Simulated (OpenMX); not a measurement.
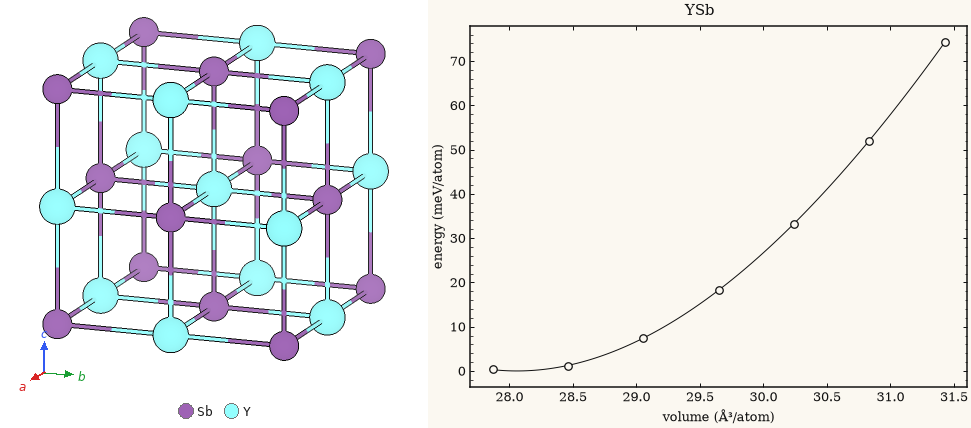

Caption: Energy against volume for YSb, space group Fm-3m (No. 225). The conventional cell is drawn beside the plot.

A third-order Birch–Murnaghan fit gives V0 = 28.06 Å³/atom, B0 = 71.6 GPa and B′ = 4.2. The energy rises from 0.33 meV/atom at volume 27.87 Å³/atom to 74.20 meV/atom at 31.43 Å³/atom.

How it was computed, with OpenMX 3.8.5: DFT in numerical atomic orbitals with pseudopotentials, no spin polarisation; energies at scaled volumes of the given cell, shape and fractions fixed, counted from the fit's minimum, third-order Birch-Murnaghan fit. Level: LDA.

```csv
setting,value
k mesh,9×9×9
occupations,Fermi–Dirac
smearing width,0.05 eV
potentials,OpenMX 2013 LDA set
program settings,"basis standard, basis files Sb Sb7.0-s3p2d2, basis files Y Y8.0-s3p2d2, grid cutoff 6802.85 eV, grid points 48-48-48"
```

Cell as given: a = 4.377 Å, b = 4.377 Å, c = 4.377 Å, α = 60.00°, β = 60.00°, γ = 60.00°; 2 atoms.

Note: few d functions beyond semicore.

Cost: 7 of the runs behind this (LDA single point; inputs of 2 atoms) took 2.1 to 2.3 min of wall time each (median 2.2 min), on one thread of Arm Neoverse N1. Launch command: `openmx YSb.dat -nt 1 > YSb.std`. The hosts were shared with other jobs, which can slow a run.
